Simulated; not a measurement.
## Single-point calculation of Zr2Cu

Zr2Cu (3 atoms in the cell), computed with DFT PBE, scalar-relativistic, plane waves, PAW, no spin polarisation.

The structure derives from an entry of the Crystallography Open Database. It belongs to a series of runs on one base structure; here: bands on a fine mesh, Fermi surface. Figures and captions count atoms from 1; the log counts them from 0 in places.

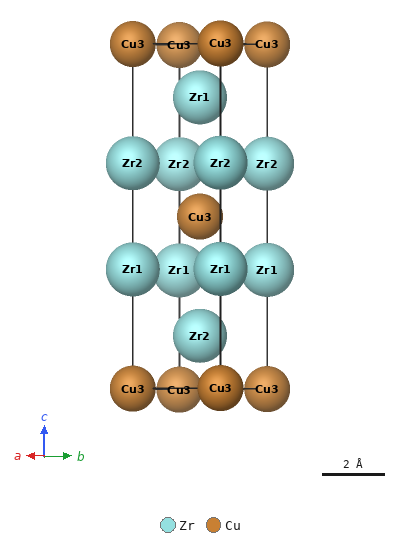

*The structure (spheres-only view of the cell 2 times as large as that of the calculation, set on its symmetry axes, seen at an oblique angle; atoms are numbered from 1 in the order of the input). An atom can appear more than once, as a periodic image.*

**The input**
```yaml
crystal:
  lattice:
    - [-1.6110240943, 1.6110240943, 5.5858856589]
    - [1.6110240943, -1.6110240943, 5.5858856589]
    - [1.6110240943, 1.6110240943, -5.5858856589]
  atoms:
    - { symbol: Zr, position: [0.3459054719, 0.3459054719, 0.0] }
    - { symbol: Zr, position: [0.6540945281, 0.6540945281, 0.0] }
    - { symbol: Cu, position: [0.0, 0.0, 0.0] }
basis:
  ecutwfc: 420
  ecutrho_ratio: 4
kpoints:
  mp_grid: { grid: [14, 14, 14] }
hamiltonian:
  xc: pbe
scf:
  occupations: { method: gaussian, width: 0.05 }
output:
  forces: true
  stress: true
  eigenvalues: true
  eigenstates:
    nscf_kmesh: { grid: [26, 26, 26] }
    de_dk: true
    e_range: [-2.5, 2.5]
  write_density: true
  write_potential: true
  elf: true
  volumetric_format: npy
```

Run on 4 threads of Arm Neoverse V2, 24 GiB of memory available, shared host.

Command:
```bash
dft run input.yaml --threads 4 --pin off --max-ram 9216MiB --backend cpu --events-out ev --progress --plain --runs-dir out
```

**Log**
```
basis.fft_grid_basis auto: the FFT boxes are laid along the combinations [[1, -1, 0], [0, 1, 0], [1, 0, 1]] of the cell's own vectors, 4.557, 6.033 and 3.222 Å long. The dense box has 32×45×24 points. Along the cell's own vectors, as sized, it would have 45×45×45, 2.64 times as many. Of the 16 symmetry operations that the crystal satisfies within crystal.symmetry.tolerance (time reversal apart; of a slab, those that keep its plane) the dense box along the cell's own vectors carries 16, and the one as laid loses 14 of those. basis.fft_grid_basis: typed keeps the cell's own vectors: state it where this run's energies or levels are differenced outside the engine with another run's, or held beside a run that keeps those vectors. Those combinations have planes normal to reciprocal vector 3, as the cell's own vectors have. Each planar average written beside output.write_density, output.write_potential has a row for each plane of the box: 24. The volumetric files lie along those combinations, not along the cell's own vectors: a cube or XSF file states them, and fields.json those of NumPy files.
Engine: dft, aarch64-unknown-linux-gnu
Pseudopotentials: kind: paw
Pseudopotential: Zr, paw, valence charge 12, recommended cutoff 420 eV (normal), Zr.paw
Pseudopotential: Cu, paw, valence charge 19, recommended cutoff 420 eV (normal), Cu.paw
Functional definition: PBE
  parameter kappa = 0.804
  parameter beta = 0.06672455060314922
  exchange = pbe_x(kappa = kappa, mu = beta*pi^2/3)
  correlation = pbe_c(beta = beta)
Crystal: 3 atoms, lattice volume = 57.990 Å³
Basis set: ecut = 420 eV, 1111 PW (Γ), FFT grids on a1−a2, a2, a1+a3, exchange–correlation on 64×90×48 points (8 copies of the dense FFT grid, shifted against one another)
Bands: 26, of which v1, the nominal top of the filled ones, is band 22 counted from 1 (21 counted from 0)
Symmetry: 16 space group operations
Space group: I4/mmm (ITA 139), of the structure as read, at distance tolerance 3.9e-5 Å
k-points: 244 of 2744
Non-local potential: Zr, projectors of the file, l = 0: 3, l = 1: 2, l = 2: 2, l = 3: 2
Non-local potential: Cu, projectors of the file, l = 0: 3, l = 1: 2, l = 2: 3, l = 3: 1
PAW form: soft (Blöchl's): semilocal exchange-correlation on the pseudo side does not see the compensation charge
PAW one-centre angular grid: Zr, 590 points (default); XC on 64 Gauss nodes
PAW one-centre angular grid: Cu, 590 points (default); XC on 64 Gauss nodes
Initial density: superposition of atomic densities (neutral atoms: chi_scale 0, normalization atom), corrected by the library's trained network
Initial wavefunctions: pseudopotential atomic-orbital guess
Functional: x = pbe(κ = 0.804, μ = 0.2195149727645171), c = pbe(β = 0.06672455060314922)
SCF iter   1: F=—  HF=-14993.285485 eV  |F-HF|=—  |Δ(HF+E_count)|=         —  Δρ=4.75e-3  dr2=1.82e-2  ethr=1.77e-3  ⟨swp⟩=4.0  Hψ=21682  notcnv=0
preconditioner: auto → Kerker (q_TF=auto, 2.596 Å⁻¹)  [metal: Δε(μ)=0.025 eV  Ē_g=4.106 eV  σ=0.050 eV  W_gap=0.28  n_scr=20 (ndim 8)  ℏωp=21.3 eV  f_vac=0.000  D(μ)=1.34/eV (n_scr^D=10)]
SCF iter   2: F=—  HF=-14993.284783 eV  |F-HF|=—  |Δ(HF+E_count)|=   7.02e-4  Δρ=2.75e-3  dr2=6.85e-3  ethr=4.23e-5  ⟨swp⟩=1.5  Hψ=8616  notcnv=0
SCF iter   3: F=—  HF=-14993.284343 eV  |F-HF|=—  |Δ(HF+E_count)|=   4.40e-4  Δρ=1.16e-3  dr2=7.63e-4  ethr=1.59e-5  ⟨swp⟩=2.1  Hψ=8756  notcnv=0
SCF iter   4: F=—  HF=-14993.284208 eV  |F-HF|=—  |Δ(HF+E_count)|=   1.35e-4  Δρ=3.65e-4  dr2=5.86e-5  ethr=1.77e-6  ⟨swp⟩=2.0  Hψ=8586  notcnv=0  defer=1
SCF iter   5: F=—  HF=-14993.284195 eV  |F-HF|=—  |Δ(HF+E_count)|=   1.34e-5  Δρ=6.64e-5  dr2=2.41e-6  ethr=1.36e-7  ⟨swp⟩=2.0  Hψ=9597  notcnv=0  defer=1
SCF iter   6: F=—  HF=-14993.284203 eV  |F-HF|=—  |Δ(HF+E_count)|=   8.01e-6  Δρ=1.97e-5  dr2=2.10e-7  ethr=5.61e-9  ⟨swp⟩=2.0  Hψ=8546  notcnv=0  defer=1
SCF iter   7: F=—  HF=-14993.284203 eV  |F-HF|=—  |Δ(HF+E_count)|=   2.59e-8  Δρ=3.96e-6  dr2=8.74e-9  ethr=4.88e-10  ⟨swp⟩=2.3  Hψ=9315  notcnv=0  defer=1
SCF iter   8: F=—  HF=-14993.284203 eV  |F-HF|=—  |Δ(HF+E_count)|=   2.65e-9  Δρ=1.46e-6  dr2=1.21e-9  ethr=2.03e-11  ⟨swp⟩=2.1  Hψ=10759  notcnv=0  defer=1
SCF iter   9: F=—  HF=-14993.284203 eV  |F-HF|=—  |Δ(HF+E_count)|=  2.55e-11  Δρ=2.37e-7  dr2=2.62e-11  ethr=2.82e-12  ⟨swp⟩=2.0  Hψ=8465  notcnv=0  defer=1
SCF iter  10: F=-14993.284203 eV  HF=-14993.284203 eV  |F-HF|=1.82e-12  |Δ(HF+E_count)|=  7.28e-12  Δρ=5.73e-8  dr2=1.41e-12  ethr=1.00e-12  ⟨swp⟩=6.3  Hψ=28473  notcnv=0
SCF 1 converged in 10 iterations: F = -14993.284203 eV  dr2 = 1.41e-12
  greatest PAW one-centre occupation: 1.000 electrons in one spin orbital (limit 2), on the Cu atom at site 2 (counted from 0), in its partial waves of l = 0
```

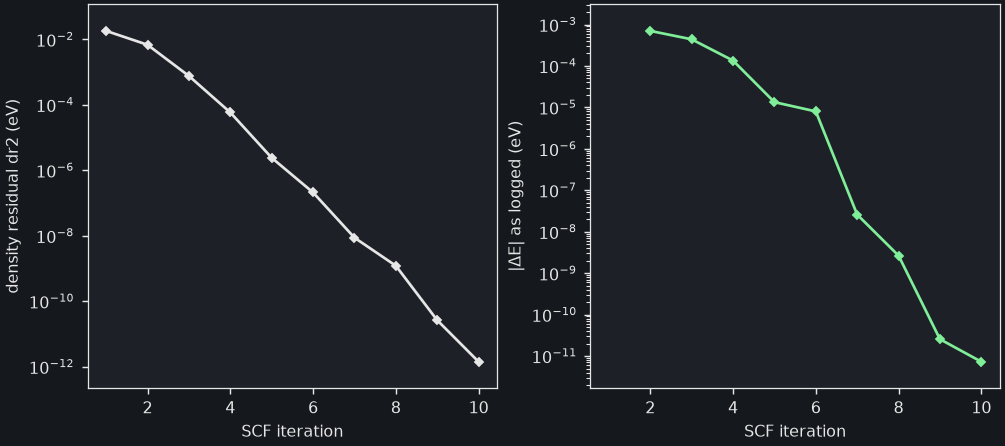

*Convergence of the self-consistent field: density residual dr2 and size of the energy change against the SCF iteration.*

The residual falls at every step.

```
NSCF: frozen V_eff on 1330 k-points
SCF converged after 10 iterations
Free energy (F): -14993.284203 eV
Harris-Foulkes:  -14993.284203 eV  (|F-HF|=1.82e-12)
Internal energy: -14993.282426 eV  (E = F + TS)
E sigma→0 (E₀):  -14993.283315 eV
Entropy (-TS):   -0.001777 eV (-0.592 meV/atom)
Fermi energy:    14.709214 eV
--- Per-component energies (eV) ---
  E_band       = -584.269264
  E_kinetic    = 965.462959
  E_local      = -6445.522842  (includes V_loc(G=0)·N_el)
  E_nonlocal   = 545.825880
  E_hartree    = 2727.228562
  E_xc         = -413.129909
  E_vxc        = -497.720121  (∫ρ·V_xc dr)
  E_paw        = -7567.642926  (= ΣΔE_a)
  E_vpaw       = -606.772627  (= ΣTr[D̂ρ^β])
  E_aug_tail   = 0.000323  (compensation charges beyond the density's cutoff)
  E_ewald      = -4805.504474
  E_smearing   = -0.001777  (= −TS)
  E_closure    = 0.000000  (closes the sum)
  Σ components = -14993.284203   (vs F -14993.284203, Δ=0.00e0)
--- Forces (eV/Å), atoms counted from 1 ---
  atom   1  Zr     0.00000000     0.00000000    -0.00369012
  atom   2  Zr     0.00000000     0.00000000     0.00369012
  atom   3  Cu    -0.00000000     0.00000000    -0.00000000
  max |Σ_I F_I| component: 1.30e-18 eV/Å
--- Stress (GPa, compression-positive) ---
        0.921434      -0.000000       0.000000
       -0.000000       0.921434      -0.000000
        0.000000       0.000000       0.926173
  P = ⅓ Tr σ = 0.9230 GPa (9.230 kbar)
--- Band table (eV; the first three rows and the last of 244) ---
  k-point 0: bands = ["-98.3198", "-55.7015", "-55.7015", "-55.6325", "-34.1308", "-33.9979", "-12.4490", "-11.9763", "-11.9763", "-11.7966", "-11.7612", "-11.7612", "7.9339", "10.8984", "11.0019", "11.5543", "11.6054", "11.6054", "11.7068", "12.9651", "14.3168", "15.0438", "16.6178", "16.6178", "16.7888", "17.3877"]
  k-point 1: bands = ["-98.3199", "-55.7017", "-55.7017", "-55.6325", "-34.1234", "-33.9965", "-12.4385", "-12.0126", "-12.0019", "-11.7936", "-11.7800", "-11.7764", "8.1245", "10.9318", "11.0549", "11.4700", "11.5712", "11.6759", "11.8775", "13.1099", "14.1935", "15.0668", "16.2527", "16.3614", "16.5188", "17.3636"]
  k-point 2: bands = ["-98.3198", "-55.7020", "-55.7020", "-55.6324", "-34.1026", "-33.9927", "-12.4121", "-12.0808", "-12.0731", "-11.8786", "-11.8321", "-11.7520", "8.6612", "11.0303", "11.1896", "11.4228", "11.4959", "11.5792", "12.4257", "13.4761", "13.8619", "15.0830", "15.9030", "15.9716", "16.3150", "16.9250"]
  k-point 243: bands = ["-98.3199", "-55.7015", "-55.7015", "-55.6325", "-34.1202", "-34.0087", "-12.3049", "-11.9868", "-11.9868", "-11.9521", "-11.7501", "-11.7501", "8.9168", "10.1994", "10.7700", "10.7770", "11.6072", "11.6072", "11.7104", "13.3256", "13.7916", "14.8479", "15.7345", "15.7345", "17.5723", "18.1187"]
--- Fermi surface from the table of eigenstates, both spin states counted (twice the sheets' area in a run without spin) ---
  How far the three rows differ hints at the mesh's error and does not bound it.
  reading                E - E_F (eV)   area (Å⁻²)  resistivity times mean free path along x, y, z (Ω·m²), under one mean free path over the surface
  by tetrahedra                0.0139       19.496  1.3950e-15  1.3950e-15  2.0856e-15
  by the states' slopes        0.0083       21.112  1.3253e-15  1.3253e-15  1.7773e-15
  on every second point        0.0195       18.089  1.4863e-15  1.4863e-15  2.3287e-15
```

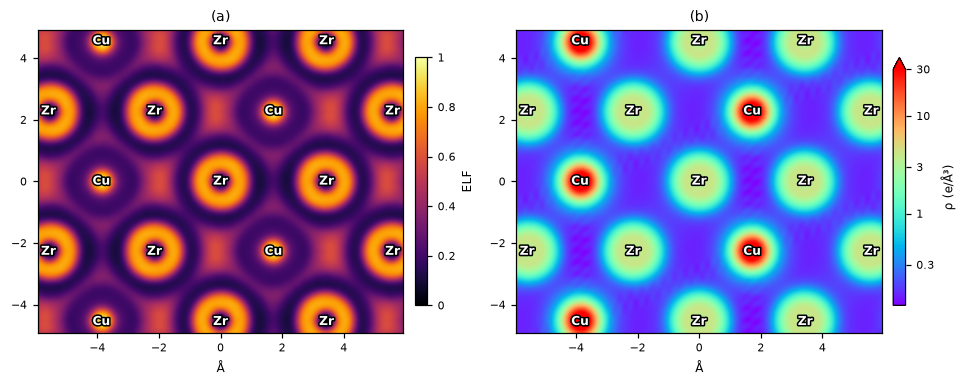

*(a) electron localisation function; (b) valence charge density (pseudo) on the (110) plane of the conventional cell.*

Atoms in the plane: Zr and Cu. Zr–Cu (2.86 Å): the density is about 0.21 e/Å³ at the midpoint; the ELF is about 0.20 at the midpoint (no localised pair between them). Zr–Zr (3.13 Å): the density is about 0.19 e/Å³ at the midpoint; the ELF is about 0.20 at the midpoint; no shared electron pair. Away from the nuclei the density in this plane falls to 0.12 e/Å³ at its lowest. The ELF has a maximum of about 0.60 in the space between the atoms. The strong features right at Zr and Cu lie inside the PAW spheres (semicore, d or f shells) and say nothing about bonding. Core electrons are frozen (PAW), so the fields are smoothed inside the atomic spheres.

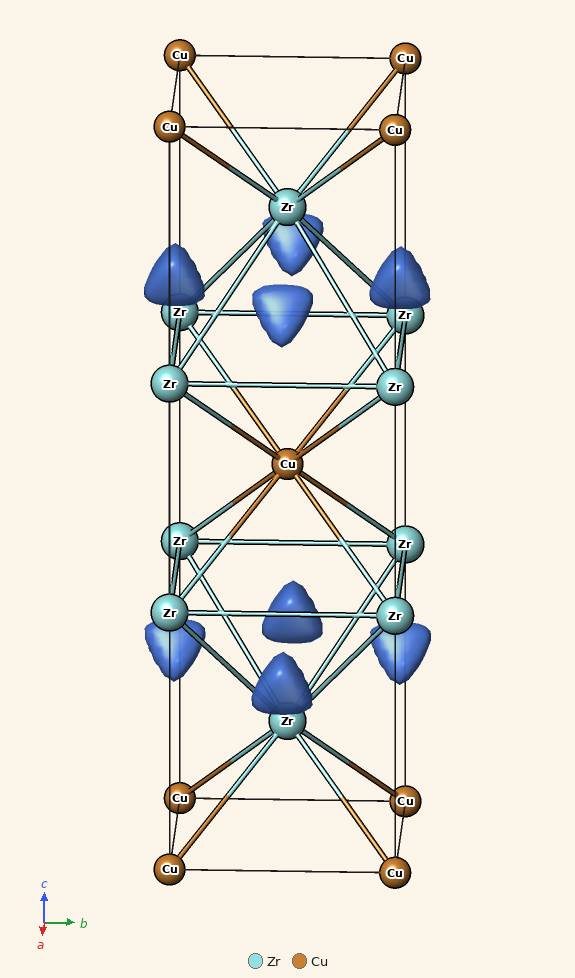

*Isosurface of the ELF at 0.65 (blue), seen at an oblique angle. Only the valence region is drawn (cores and ρ < 0.01 e/Å³ removed). Sticks mark near contacts. The outline is the cell set on symmetry axes.*

Profiles from the grid: Zr–Cu (2.86 Å): the ELF is about 0.20 at the midpoint; no shared electron pair. Zr–Zr (3.13 Å): the ELF is about 0.20 at the midpoint (no shared electron pair).

**Summary**

```csv
quantity,value
outcome,converged
space group (tolerance 0.01 Å),I4/mmm (139)
electrons treated,43
free energy,−14993.2842 eV
Fermi energy,14.709 eV
gap on the k-point mesh,none (metallic)
pressure,0.92 GPa
largest force (length of the vector),0.004 eV/Å
wall time,20 s (CPU time 75 s)
peak memory,1.2 GiB
```
